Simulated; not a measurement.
**MgS+ (doublet): correlated methods under varied settings**

Aim: run MgS+ (doublet) at one geometry under a spread of methods and options, and see what each costs and gives.

Method: the settings change from run to run; program: unnamed code, Gaussian basis.

24 further runs of the same task are left out: 8 for a known fault of the program, 2 for a mislabelled method, 7 that didn't finish, 7 set aside as unsound or not needed.

### 1 The geometry

The geometry is a PBE0/def2-TZVP stationary point (not a proven minimum) of the parent state, kept for this charge and spin.

2 atoms, charge 1, spin multiplicity 2.

Atoms are counted from 1 here; the program's logs count them from 0.

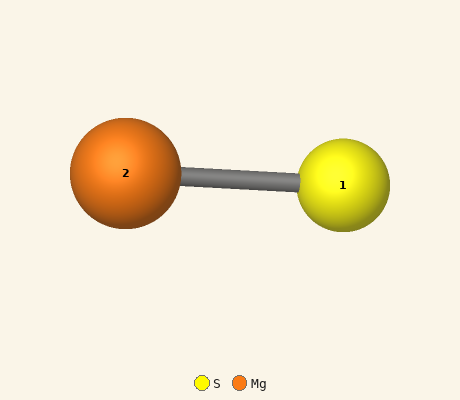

The structure; sulfur yellow, magnesium orange; atoms are numbered from 1 in the order of the file.

Coordinates:

```xyz
2

S     0.0000    0.0000    0.0000
Mg    0.0000    0.0000    2.3404
```

### 2 MP2 on UHF/6-31G

Contents of in.yaml:

```yaml
crystal:
  periodic: [false, false, false]
  atoms:
    - {symbol: S, position_ang: [0.000000, 0.000000, 0.000000]}
    - {symbol: Mg, position_ang: [0.000000, 0.000000, 2.340400]}
basis:
  gaussian: {orbitals: 6-31G}
total_charge: 1
magnetization: {spin_polarized: true, initial_magnetization: 1}
hamiltonian: {pseudopotentials: {relativity: scalar}}
correlation: {method: mp2, electrons: valence}
accuracy: high
output: {forces: true}
```

Started as:

```console
dft run in.yaml --threads 1 --pin off --events-out ev --progress --plain --max-ram 2393MiB
```

Output:

```text
Functional definition: HF
  name "HF"
  cite "Fock, Z. Phys. 61, 126 (1930) doi:10.1007/BF01340294"
  parent pbe
  exchange = exact_x
  correlation = 0
515 factors; integrals over basis functions are off by at most 3.2e-9 eV
mean field evaluation 1: about -16272.0769 eV, gradient 1.5e1 eV
mean field evaluation 2: about -16272.0923 eV, gradient 1.5e1 eV
mean field evaluation 4: about -16274.3780 eV, gradient 6.5e-1 eV
mean field evaluation 8: about -16274.4064 eV, gradient 2.7e-1 eV
mean field evaluation 16: about -16274.4319 eV, gradient 2.6e-8 eV
mean field evaluation 32: about -16272.2415 eV, gradient 1.3e-1 eV
mean field evaluation 64: about -16273.6226 eV, gradient 1.3e0 eV
mean field evaluation 96: about -16274.3577 eV, gradient 5.5e-1 eV
mean field evaluation 128: about -16274.4203 eV, gradient 3.5e-1 eV
mean field evaluation 160: about -16272.0770 eV, gradient 1.5e1 eV
mean field -16274.43186298 eV, -598.0743397583 hartree, gradient 4.6e-8 eV, S^2 0.921924; 16 other end points of the search recorded, 0 dependent functions left out
6 core orbitals not correlated: weight in the atoms' cores, before any rotation towards them, 1.000 or more for the frozen orbitals, at most 0.000 for the correlated occupied ones
reference -16274.43186298 eV, -598.0743397583 hartree; 8, 7 occupied and 12, 13 virtual orbitals, 515 factors
second order -1.19602210 eV of doubles, -0.00000000 eV of singles
the calculation of the forces begins
Total energy: -16275.62788508 eV, -598.1182927599 hartree
Relativity: scalar
Atom 0 at     0.000000     0.000000     0.000000 Å, force     0.000000    -0.000000     0.608456 eV/Å
Atom 1 at     0.000000     0.000000     2.340400 Å, force    -0.000000     0.000000    -0.608456 eV/Å
Dipole moment:    -0.000000    -0.000000     2.382871 e Å
```

Run time: 1.3 s. Hardware: 1 thread of Arm Neoverse V2, shared host.

From the report: ⟨S²⟩ of the determinant 0.922 (pure doublet: 0.75).

### 3 CASCI(1,3)/6-31G

Contents of in.yaml:

```yaml
crystal:
  periodic: [false, false, false]
  atoms:
    - {symbol: S, position_ang: [0.000000, 0.000000, 0.000000]}
    - {symbol: Mg, position_ang: [0.000000, 0.000000, 2.340400]}
basis:
  gaussian: {orbitals: 6-31G}
total_charge: 1
magnetization: {spin_polarized: false, initial_magnetization: 1}
correlation: {active_space: {window: {electrons: 1, orbitals: 3}, fixed_orbitals: true}}
output: {forces: true}
```

The command is unchanged.

Output, shortened:

```text
Functional definition: HF
  name "HF"
  cite "Fock, Z. Phys. 61, 126 (1930) doi:10.1007/BF01340294"
  parent pbe
[...]
272 factors; integrals over basis functions are off by at most 1.0e-4 eV
[...]
mean field -16240.46969620 eV, -596.8262531496 hartree, gradient 9.7e-6 eV, S^2 0.750000; 2 other end points of the search recorded, 0 dependent functions left out
reference -16240.46969620 eV, -596.8262531496 hartree; 14, 13 occupied and 12, 13 virtual orbitals, 272 factors
state -16240.46969620 eV, -596.8262531496 hartree
[...]
Total energy: -16240.46969620 eV, -596.8262531496 hartree
Atom 0 at     0.000000     0.000000     0.000000 Å, force     0.000000    -0.000000     0.005576 eV/Å
Atom 1 at     0.000000     0.000000     2.340400 Å, force     0.000000    -0.000000    -0.005576 eV/Å
Dipole moment:     0.000000     0.000000     2.258951 e Å
```

Wall time 0.3 s (1 thread of Arm Neoverse V2, shared host).

From the report: 2 determinants; active occupations 1.00, 0.00, 0.00. With so small a space the active step adds no correlation: the energy is the mean field's.

### 4 HF/def2-SVP

Contents of in.yaml:

```yaml
crystal:
  periodic: [false, false, false]
  atoms:
    - {symbol: S, position_ang: [0.000000, 0.000000, 0.000000]}
    - {symbol: Mg, position_ang: [0.000000, 0.000000, 2.340400]}
basis:
  gaussian: {orbitals: def2-SVP}
total_charge: 1
magnetization: {spin_polarized: false, initial_magnetization: 1}
hamiltonian: {xc: hf}
output: {forces: true, orbitals: {seedname: orbitals}}
```

Launched as before.

Output:

```text
Functional definition: HF
  name "HF"
  cite "Fock, Z. Phys. 61, 126 (1930) doi:10.1007/BF01340294"
  parent pbe
  exchange = exact_x
  correlation = 0
302 factors; integrals over basis functions are off by at most 2.9e-4 eV
mean field evaluation 1: about -16234.3986 eV, gradient 2.2e1 eV
mean field evaluation 2: about -16234.4295 eV, gradient 2.2e1 eV
mean field evaluation 4: about -16236.0691 eV, gradient 7.9e0 eV
mean field evaluation 8: about -16236.4616 eV, gradient 3.2e-1 eV
mean field evaluation 16: about -16236.4827 eV, gradient 2.0e-5 eV
mean field -16236.48270707 eV, -596.6797340016 hartree, gradient 2.0e-5 eV, S^2 0.750000; 0 other end points of the search recorded, 0 dependent functions left out
the calculation of the forces begins
reference -16236.48270707 eV, -596.6797340016 hartree; 14, 13 occupied and 22, 23 virtual orbitals, 302 factors
Total energy: -16236.48270707 eV, -596.6797340016 hartree
Atom 0 at     0.000000     0.000000     0.000000 Å, force     0.000000     0.000000     0.643658 eV/Å
Atom 1 at     0.000000     0.000000     2.340400 Å, force    -0.000000    -0.000000    -0.643658 eV/Å
Dipole moment:    -0.000000    -0.000000     2.200989 e Å
```

Wall time 0.21 s (1 thread of Arm Neoverse V2, shared host).

### 5 MRCISD+Q(relaxed)(1,4)/6-31G

Contents of in.yaml:

```yaml
crystal:
  periodic: [false, false, false]
  atoms:
    - {symbol: S, position_ang: [0.000000, 0.000000, 0.000000]}
    - {symbol: Mg, position_ang: [0.000000, 0.000000, 2.340400]}
basis:
  gaussian: {orbitals: 6-31G}
total_charge: 1
magnetization: {spin_polarized: false, initial_magnetization: 1}
hamiltonian: {pseudopotentials: {relativity: none}}
correlation: {method: fic_mrcisd_q_relaxed, electrons: outside_noble_gas, active_space: {window: {electrons: 1, orbitals: 4}, states: [{multiplicity: 2, weights: [1, 1]}]}}
```

Same command.

Output, shortened:

```text
Functional definition: HF
  name "HF"
  cite "Fock, Z. Phys. 61, 126 (1930) doi:10.1007/BF01340294"
  parent pbe
[...]
492 factors; integrals over basis functions are off by at most 2.0e-7 eV
[...]
mean field -16240.46982874 eV, -596.8262580205 hartree, gradient 9.1e-6 eV, S^2 0.750000; 2 other end points of the search recorded, 0 dependent functions left out
reference -16240.46982874 eV, -596.8262580205 hartree; 14, 13 occupied and 12, 13 virtual orbitals, 492 factors
state -16240.11667635 eV, -596.8132799094 hartree
state -16237.46375341 eV, -596.7157867895 hartree
contracted CI cycle   1: correlation 0.00000000 eV, 0.0000000000 hartree, residual 7.64e0 eV
contracted CI cycle   2: correlation -1.72814394 eV, -0.0635081184 hartree, residual 1.50e0 eV
contracted CI cycle   3: correlation -1.84359372 eV, -0.0677508195 hartree, residual 5.76e-1 eV
contracted CI cycle   4: correlation -1.86015976 eV, -0.0683596102 hartree, residual 2.46e-1 eV
[...]
contracted CI cycle  24: correlation -1.68825408 eV, -0.0620421929 hartree, residual 5.43e-4 eV
contracted CI cycle  25: correlation -1.68825410 eV, -0.0620421937 hartree, residual 4.65e-4 eV
contracted CI cycle  26: correlation -1.68825412 eV, -0.0620421945 hartree, residual 5.56e-4 eV
contracted CI cycle  27: correlation -1.68825416 eV, -0.0620421959 hartree, residual 7.51e-4 eV
contracted CI cycle  28: correlation -1.68825421 eV, -0.0620421977 hartree, residual 7.20e-4 eV
contracted CI cycle  29: correlation -1.68825423 eV, -0.0620421986 hartree, residual 3.12e-4 eV
contracted CI cycle  30: correlation -1.68825423 eV, -0.0620421987 hartree, residual 8.84e-5 eV
contracted CI cycle  31: correlation -1.68825423 eV, -0.0620421987 hartree, residual 2.96e-5 eV
contracted CI cycle  32: correlation -1.68825423 eV, -0.0620421987 hartree, residual 1.75e-5 eV
state -16237.46375341 eV, -596.7157867895 hartree; corrected -16239.71859755 eV, -596.7986507835 hartree
WARN: 2 active orbitals are nearly empty or full. The corrections depend on them more than the energy does, and are more stable in an active space without them
Total energy: -16240.97378931 eV, -596.8447782295 hartree
```

It took 1.1 s on 1 thread of Arm Neoverse V2, shared host.

From the report: 2 determinants; active occupations (of the averaged states) 0.50, 0.50, 0.00, 0.00. The report marks this result as in doubt.

### 6 BCCD/6-31G*

Contents of in.yaml:

```yaml
crystal:
  periodic: [false, false, false]
  atoms:
    - {symbol: S, position_ang: [0.000000, 0.000000, 0.000000]}
    - {symbol: Mg, position_ang: [0.000000, 0.000000, 2.340400]}
basis:
  gaussian: {orbitals: "6-31G*"}
total_charge: 1
magnetization: {spin_polarized: false, initial_magnetization: 1}
hamiltonian: {xc: {name: r2SCAN}}
correlation: {method: bccd, electrons: outside_noble_gas}
accuracy: high
scf: {lower_state_search: off}
```

Launched as before.

Output, shortened:

```text
Functional definition: r2SCAN
  name "r2SCAN"
  cite "Furness, Kaplan, Ning, Perdew & Sun, J. Phys. Chem. Lett. 11, 8208 (2020) doi:10.1021/acs.jpclett.0c02405"
  cite "Furness, Kaplan, Ning, Perdew & Sun, J. Phys. Chem. Lett. 11, 9248 (2020) doi:10.1021/acs.jpclett.0c03077"
  parent r2scan
[...]
591 factors; integrals over basis functions are off by at most 3.9e-9 eV
[...]
mean field -16269.07886210 eV, -597.8776206045 hartree, gradient 2.8e-8 eV, S^2 0.750000; 0 other end points of the search recorded, 0 dependent functions left out
10 core orbitals not correlated: weight in the atoms' cores, before any rotation towards them, 1.000 or more for the frozen orbitals, at most 0.000 for the correlated occupied ones
reference -16240.89058525 eV, -596.8417205367 hartree; 4, 3 occupied and 24, 25 virtual orbitals, 591 factors
second order -3.25547661 eV of doubles, -0.13966034 eV of singles
cycle   1  -3.63114314 eV  change   -2.4e-1 eV  update   7.0e-2
[...]
cycle  28  -3.78324522 eV  change  -4.7e-11 eV  update  7.3e-10
Total energy: -16244.67383047 eV, -596.9807522344 hartree
Checks for a lower state left out: stability, starts, cluster_reference, orbital_swaps, neighbouring_geometries, increment
```

Wall time 5.5 s (1 thread of Arm Neoverse V2, shared host).

From the report: correlation -3.7832 eV; largest double amplitude 0.08.

### 7 NEVPT4(SD)(3,4)/6-31G

Contents of in.yaml:

```yaml
crystal:
  periodic: [false, false, false]
  atoms:
    - {symbol: S, position_ang: [0.000000, 0.000000, 0.000000]}
    - {symbol: Mg, position_ang: [0.000000, 0.000000, 2.340400]}
basis:
  gaussian: {orbitals: 6-31G}
total_charge: 1
magnetization: {spin_polarized: false, initial_magnetization: 1}
correlation: {method: fic_nevpt4_sd, electrons: valence, active_space: {window: {electrons: 3, orbitals: 4}}}
```

Same command.

Output:

```text
Functional definition: HF
  name "HF"
  cite "Fock, Z. Phys. 61, 126 (1930) doi:10.1007/BF01340294"
  parent pbe
  exchange = exact_x
  correlation = 0
272 factors; integrals over basis functions are off by at most 1.0e-4 eV
mean field evaluation 1: about -16238.2210 eV, gradient 2.1e1 eV
mean field evaluation 2: about -16238.2359 eV, gradient 2.1e1 eV
mean field evaluation 4: about -16240.0345 eV, gradient 7.7e0 eV
mean field evaluation 8: about -16240.4681 eV, gradient 2.3e-1 eV
mean field evaluation 16: about -16240.4696 eV, gradient 1.2e-1 eV
mean field -16240.46969620 eV, -596.8262531496 hartree, gradient 9.7e-6 eV, S^2 0.750000; 2 other end points of the search recorded, 0 dependent functions left out
reference -16240.46969620 eV, -596.8262531496 hartree; 14, 13 occupied and 12, 13 virtual orbitals, 272 factors
state -16241.07538789 eV, -596.8485119088 hartree
state -16241.07538789 eV, -596.8485119088 hartree; corrected -16242.11504426 eV, -596.8867185757 hartree
Total energy: -16242.11504426 eV, -596.8867185757 hartree
```

It took 0.93 s on 1 thread of Arm Neoverse V2, shared host.

From the report: 12 determinants; active occupations 1.92, 0.99, 0.08, 0.01.

### 8 BCCD/def2-SVP

Contents of in.yaml:

```yaml
crystal:
  periodic: [false, false, false]
  atoms:
    - {symbol: S, position_ang: [0.000000, 0.000000, 0.000000]}
    - {symbol: Mg, position_ang: [0.000000, 0.000000, 2.340400]}
basis:
  gaussian: {orbitals: def2-SVP, fitting: {mean_field: def2-universal-jkfit}}
total_charge: 1
magnetization: {spin_polarized: true, initial_magnetization: 1}
hamiltonian: {xc: {name: r2SCAN}}
correlation: {method: bccd, electrons: outside_noble_gas}
```

Same command.

Output, shortened:

```text
Functional definition: r2SCAN
  name "r2SCAN"
  cite "Furness, Kaplan, Ning, Perdew & Sun, J. Phys. Chem. Lett. 11, 8208 (2020) doi:10.1021/acs.jpclett.0c02405"
  cite "Furness, Kaplan, Ning, Perdew & Sun, J. Phys. Chem. Lett. 11, 9248 (2020) doi:10.1021/acs.jpclett.0c03077"
  parent r2scan
[...]
240 factors; integrals over basis functions are off by at most 2.1e-1 eV
[...]
mean field -16264.64284497 eV, -597.7145999819 hartree, gradient 5.5e-6 eV, S^2 0.764209; 6 other end points of the search recorded, 0 dependent functions left out
10 core orbitals not correlated: weight in the atoms' cores, before any rotation towards them, 1.000 or more for the frozen orbitals, at most 0.000 for the correlated occupied ones
reference -16236.42564143 eV, -596.6776368780 hartree; 4, 3 occupied and 22, 23 virtual orbitals, 240 factors
second order -3.28434840 eV of doubles, -0.07888394 eV of singles
cycle   1  -3.59426050 eV  change   -2.3e-1 eV  update   6.5e-2
[...]
cycle  14  -3.73768375 eV  change    1.6e-6 eV  update   5.1e-6
Total energy: -16240.16332518 eV, -596.8149942225 hartree
```

It took 8 s on 1 thread of Arm Neoverse V2, shared host.

From the report: ⟨S²⟩ of the determinant 0.764 (pure doublet: 0.75); correlation -3.7377 eV; largest double amplitude 0.07.

### 9 BCCD on UHF/6-31G

Contents of in.yaml:

```yaml
crystal:
  periodic: [false, false, false]
  atoms:
    - {symbol: S, position_ang: [0.000000, 0.000000, 0.000000]}
    - {symbol: Mg, position_ang: [0.000000, 0.000000, 2.340400]}
basis:
  gaussian: {orbitals: 6-31G}
total_charge: 1
magnetization: {spin_polarized: true, initial_magnetization: 1}
correlation: {method: bccd, electrons: valence}
```

Same command.

Output, shortened:

```text
Functional definition: HF
  name "HF"
  cite "Fock, Z. Phys. 61, 126 (1930) doi:10.1007/BF01340294"
  parent pbe
[...]
272 factors; integrals over basis functions are off by at most 1.0e-4 eV
[...]
mean field -16240.53896345 eV, -596.8287986740 hartree, gradient 4.2e-6 eV, S^2 0.912511; 18 other end points of the search recorded, 0 dependent functions left out
determinant -16240.53896345 eV, -596.8287986740 hartree, with singles and doubles -16242.09915199 eV, -596.8861345453 hartree
determinant -16240.08025421 eV, -596.8119414206 hartree, with singles and doubles -16240.91431882 eV, -596.8425927295 hartree
determinant -16239.37002285 eV, -596.7858408996 hartree, with singles and doubles -16240.73230127 eV, -596.8359037079 hartree
determinant -16238.72338235 eV, -596.7620772992 hartree, with singles and doubles -16240.22993746 eV, -596.8174421783 hartree
determinant -16238.34200964 eV, -596.7480621106 hartree, with singles and doubles -16239.22165635 eV, -596.7803885310 hartree
determinant -16237.92032551 eV, -596.7325655047 hartree, with singles and doubles -16239.27477384 eV, -596.7823405629 hartree
determinant -16237.68862880 eV, -596.7240508076 hartree, with singles and doubles -16239.33170249 eV, -596.7844326522 hartree
determinant -16237.23867871 eV, -596.7075154468 hartree, with singles and doubles -16238.98866468 eV, -596.7718262451 hartree
6 core orbitals not correlated: weight in the atoms' cores, before any rotation towards them, 1.000 or more for the frozen orbitals, at most 0.000 for the correlated occupied ones
reference -16240.53896345 eV, -596.8287986740 hartree; 8, 7 occupied and 12, 13 virtual orbitals, 272 factors
second order -1.20588256 eV of doubles, -0.00000000 eV of singles
cycle   1  -1.54690953 eV  change    1.3e-2 eV  update   2.0e-2
[...]
cycle  12  -1.54494669 eV  change   -6.1e-6 eV  update   1.2e-5
Total energy: -16242.08391013 eV, -596.8855744176 hartree
```

It took 2.4 s on 1 thread of Arm Neoverse V2, shared host.

From the report: ⟨S²⟩ of the determinant 0.913 (pure doublet: 0.75); correlation -1.5449 eV; largest double amplitude 0.10.

### 10 CCSD(T) on UHF/cc-pVDZ

Edit in.yaml of step 9 so:

```diff
@@ -6,5 +6,6 @@
 basis:
-  gaussian: {orbitals: 6-31G}
+  gaussian: {orbitals: cc-pVDZ}
 total_charge: 1
 magnetization: {spin_polarized: true, initial_magnetization: 1}
-correlation: {method: bccd, electrons: valence}
+correlation: {method: ccsd_t, electrons: all}
+scf: {lower_state_search: light}
```

The command is unchanged.

Output, shortened:

```text
Functional definition: HF
  name "HF"
  cite "Fock, Z. Phys. 61, 126 (1930) doi:10.1007/BF01340294"
  parent pbe
[...]
356 factors; integrals over basis functions are off by at most 7.5e-4 eV
[...]
mean field -16242.09649482 eV, -596.8860368963 hartree, gradient 2.3e-6 eV, S^2 0.789271; 20 other end points of the search recorded, 0 dependent functions left out
determinant -16242.09649482 eV, -596.8860368963 hartree, with singles and doubles -16246.07206935 eV, -597.0321365653 hartree
determinant -16241.54755001 eV, -596.8658635465 hartree, with singles and doubles -16244.76012594 eV, -596.9839235343 hartree
determinant -16241.03811689 eV, -596.8471422247 hartree, with singles and doubles -16244.32154350 eV, -596.9678059271 hartree
determinant -16240.27495356 eV, -596.8190964895 hartree, with singles and doubles -16244.24165197 eV, -596.9648699673 hartree
determinant -16239.89502389 eV, -596.8051343319 hartree, with singles and doubles -16243.13297815 eV, -596.9241269559 hartree
determinant -16239.30301908 eV, -596.7833785564 hartree, with singles and doubles -16243.18326987 eV, -596.9259751426 hartree
determinant -16239.18293005 eV, -596.7789653658 hartree, with singles and doubles -16243.06754402 eV, -596.9217222960 hartree
determinant -16238.85778294 eV, -596.7670164298 hartree, with singles and doubles -16242.69555559 eV, -596.9080519734 hartree
reference -16242.09649482 eV, -596.8860368963 hartree; 14, 13 occupied and 22, 23 virtual orbitals, 356 factors
second order -3.47808445 eV of doubles, -0.00000000 eV of singles
cycle   1  -3.96832327 eV  change   -8.2e-2 eV  update   1.9e-2
[...]
cycle  10  -3.97915179 eV  change   -4.9e-6 eV  update   1.8e-5
perturbative correction -0.12236658 eV, -0.0044968888 hartree
Total energy: -16246.19801319 eV, -597.0367649161 hartree
```

Run time: 8 s. Hardware: 1 thread of Arm Neoverse V2, shared host.

From the report: ⟨S²⟩ of the determinant 0.789 (pure doublet: 0.75); correlation -4.1015 eV; T1 0.013; largest double amplitude 0.08.

### 11 The runs in one table

Where basis and cores are those of an earlier FCI/6-31G run (-16242.0990 eV), and the state is the same kind, the miss against it is given. † marks a result that the program doubts.

```
                                                  level         correlated  functions  energy (eV)  from FCI (meV)    time
                      MP2 on UHF/6-31G (relativity set)            valence         26  -16275.6279                   1.3 s
                                       CASCI(1,3)/6-31G                            26  -16240.4697          1629.3   0.3 s
                                            HF/def2-SVP                            36  -16236.4827                  0.21 s
MRCISD+Q(relaxed)(1,4)/6-31G (mean of several states) †  outside noble gas         26  -16240.9738                   1.1 s
                       BCCD/6-31G* (on r2SCAN orbitals)  outside noble gas         38  -16244.6738                   5.5 s
                                  NEVPT4(SD)(3,4)/6-31G            valence         26  -16242.1150                  0.93 s
                     BCCD/def2-SVP (on r2SCAN orbitals)  outside noble gas         36  -16240.1633                     8 s
                                      BCCD on UHF/6-31G            valence         26  -16242.0839                   2.4 s
                                 CCSD(T) on UHF/cc-pVDZ                all         36  -16246.1980                     8 s
```

### 12 Results

```
quantity                                    value
    runs                                        9
quickest                      HF/def2-SVP, 0.21 s
 slowest  BCCD/def2-SVP (on r2SCAN orbitals), 8 s
```

What this shows: Total energies in different bases, with other cores or another treatment of relativity can't be set against each other. BCCD/def2-SVP (on r2SCAN orbitals) took 38 times as long as HF/def2-SVP; the jobs differ in more than the method. Hartree-Fock, CASSCF and CASCI lack dynamic correlation by design.
